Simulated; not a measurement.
## Run report: C4H12Si, single-point calculation

The run: single-point calculation of C4H12Si. Method and program: RKS PBE0-D4/def2-TZVPP.

The geometry is the reactant side of a reaction. The reaction was set up to form Si1–C6 and C2–C7 and to break Si1–C2 (atoms counted from 1 in the order of the input); sticks are drawn by distance alone. The geometry comes from this level: PBE0-D4/def2-TZVP.

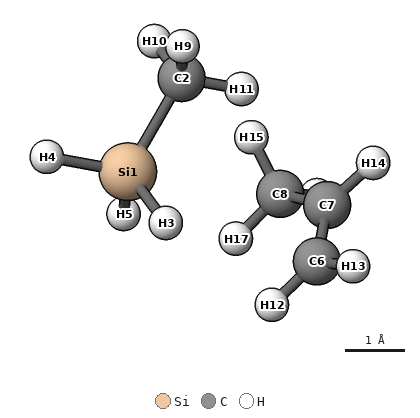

The structure as given in the input (ball-and-stick view, seen at a tilt; atoms are numbered from 1 in the order of the input).

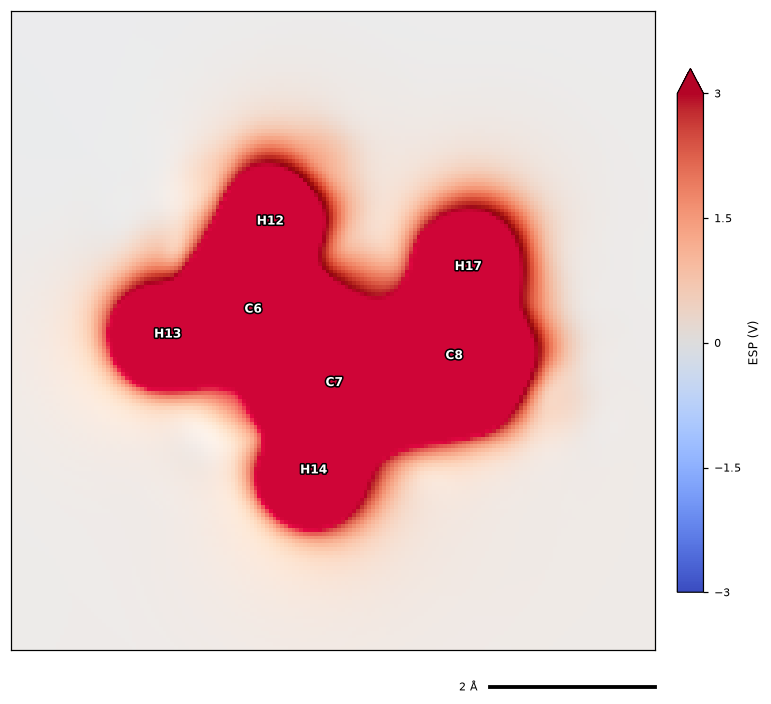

Molecular electrostatic potential on the plane of atoms C6, C7 and H14. The potential has no marked negative region in this plane.

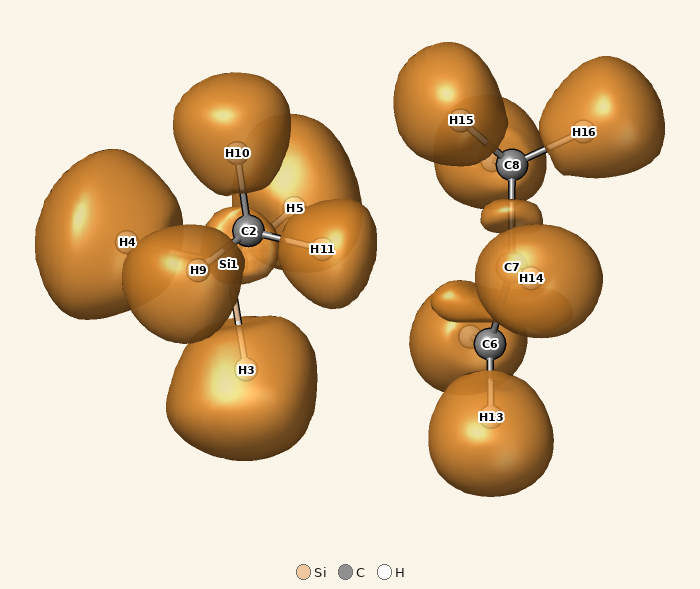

Isosurface of the ELF at 0.85 (orange), seen at a tilt. Core shells and regions of very low density are left out. C–C (1.33 Å): the ELF peaks at about 0.95 between the atoms; a double or triple bond.

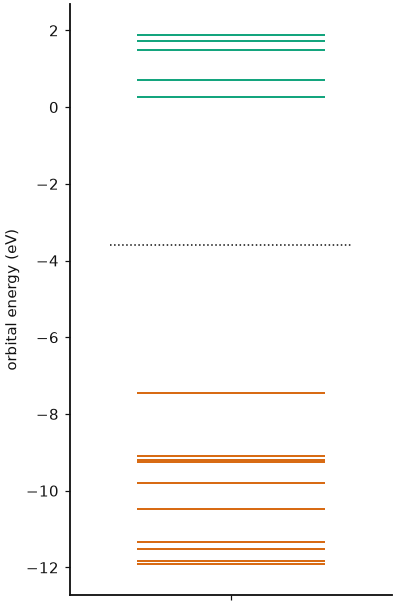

Orbital energies near the frontier; the dotted line parts filled from empty levels, and levels within 0.02 eV of each other stand side by side. Highest filled −7.46 eV, lowest empty 0.27 eV, 7.73 eV apart.

The input and output of the run follow.

Input file:
```yaml
crystal:
  periodic: [false, false, false]
  atoms:
    - {symbol: Si, position_ang: [-0.526117, -0.533844, 2.040526]}
    - {symbol: C, position_ang: [0.886927, 0.675400, 1.846580]}
    - {symbol: H, position_ang: [-0.078051, -1.927998, 1.780164]}
    - {symbol: H, position_ang: [-1.067105, -0.476445, 3.427348]}
    - {symbol: H, position_ang: [-1.639219, -0.213870, 1.106709]}
    - {symbol: C, position_ang: [0.204963, -1.366305, -1.555546]}
    - {symbol: C, position_ang: [0.411514, -0.082826, -1.816697]}
    - {symbol: C, position_ang: [-0.641906, 0.969772, -1.827212]}
    - {symbol: H, position_ang: [1.682199, 0.456722, 2.562653]}
    - {symbol: H, position_ang: [0.548807, 1.699716, 2.018319]}
    - {symbol: H, position_ang: [1.304364, 0.611284, 0.839939]}
    - {symbol: H, position_ang: [-0.786614, -1.744229, -1.326207]}
    - {symbol: H, position_ang: [1.016125, -2.084955, -1.561359]}
    - {symbol: H, position_ang: [1.424161, 0.248268, -2.041607]}
    - {symbol: H, position_ang: [-0.422970, 1.751301, -1.091986]}
    - {symbol: H, position_ang: [-0.692359, 1.464018, -2.802455]}
    - {symbol: H, position_ang: [-1.624717, 0.553890, -1.599270]}
basis:
  gaussian: {orbitals: def2-TZVPP}
hamiltonian: {xc: pbe0, dispersion: d4}
output: {orbitals: {seedname: orbitals}}
```

Launched with:
```bash
dft run in.yaml --threads 8 --pin off --events-out ev --progress --plain --max-ram 19148MiB
```

Log:
```
Functional definition: PBE0
  name "PBE0"
  cite "Adamo & Barone, J. Chem. Phys. 110, 6158 (1999) doi:10.1063/1.478522"
  cite "Perdew, Burke & Ernzerhof, Phys. Rev. Lett. 77, 3865 (1996) doi:10.1103/PhysRevLett.77.3865"
  parent pbe
  parameter a = 0.25
  parameter kappa = 0.804
  parameter beta = 0.06672455060314922
  exchange = (1 - a)*pbe_x(kappa = kappa, mu = beta*pi^2/3) + a*exact_x
  correlation = pbe_c(beta = beta)
1719 factors; their error is unknown
mean field evaluation 1: about -12201.9147 eV, gradient 7.2e1 eV
mean field evaluation 2: about -12198.3147 eV, gradient 7.7e1 eV
mean field evaluation 4: about -12213.7879 eV, gradient 4.9e0 eV
mean field evaluation 8: about -12213.8429 eV, gradient 5.6e-2 eV
mean field evaluation 16: about -12213.8484 eV, gradient 4.5e-5 eV
mean field -12213.84843409 eV, -448.8506511090 hartree, gradient 4.5e-5 eV, S^2 0.000000; 0 other end points of the search recorded, 0 dependent functions left out
reference -12213.84847348 eV, -448.8506525567 hartree; 25, 25 occupied and 309, 309 virtual orbitals, 1719 factors
Total energy: -12214.11618480 eV, -448.8604907660 hartree
```

Results in brief:

```tsv
quantity	value
outcome	converged
total energy	−12214.1162 eV
mean-field energy	−12213.8485 eV
dispersion energy	−0.2677 eV
SCF solution under orbital rotations	stable
HOMO	−7.46 eV
LUMO	0.27 eV
hardware	8 threads of Arm Neoverse V1, 23 GiB of memory available, shared host
wall time	2.8 s (CPU time 20 s)
peak memory	0.97 GiB
```
